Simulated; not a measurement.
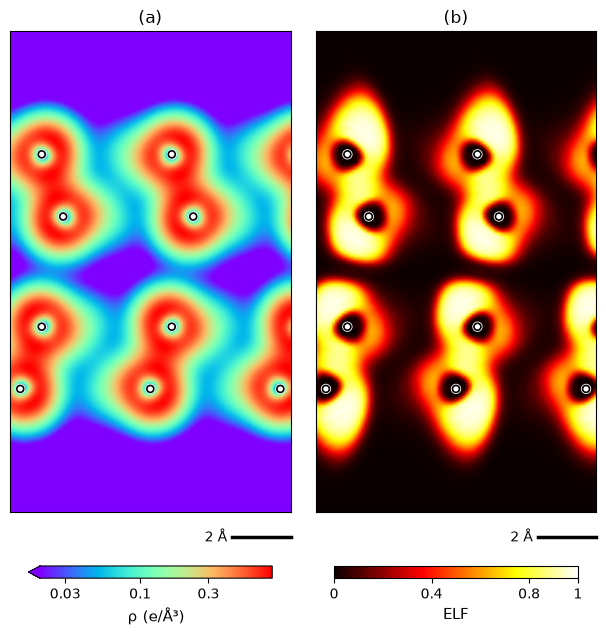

Figure. P (slab). (a) valence charge density (pseudo); (b) electron localisation function on the (100) plane of the calculation cell, a cut from vacuum to vacuum. Circles mark the nuclei in the plane (P).

These are results of an electronic-structure code, DFT PBE+D3(BJ), scalar-relativistic, plane waves, PAW, not measurements.

```
P
1.0
     3.29619    0.00000    0.00000
     0.00000    4.43916    0.00000
     0.00000    0.00000   21.74620
P
8
Direct
  0.50000 0.91750 0.20693
  0.00000 0.58250 0.20693
  0.50000 0.08250 0.30456
  0.00000 0.41750 0.30456
  0.00000 0.58250 0.47747
  0.50000 0.24751 0.47747
  0.00000 0.74751 0.57510
  0.50000 0.08250 0.57510
```

### What does the map show?

- The plane passes through P nuclei.
- P–P (2.25 Å): ρ at the midpoint is about 0.74 e/Å³; the ELF peaks at about 0.90 between the atoms; a shared electron pair.
- The density dies away to nearly zero in the vacuum.
- The ELF also peaks beside P, away from the bonds: lone-pair regions.

### Does the calculation give a band gap?

It is gapped, with a Kohn–Sham gap of 0.40 eV on the k-point mesh (the band edges may lie off the mesh, which would make the gap smaller).

Time and hardware: the PBE+D3(BJ) single point behind this (8 atoms in its input) took 24 s on one thread of Arm Neoverse V1, with a peak memory of 0.45 GiB. Launch command: `dft run input.yaml --threads 1 --pin off --max-ram 3072MiB --backend cpu --events-out ev --progress --plain --runs-dir out`. The host was shared with other jobs. The program was a development build.
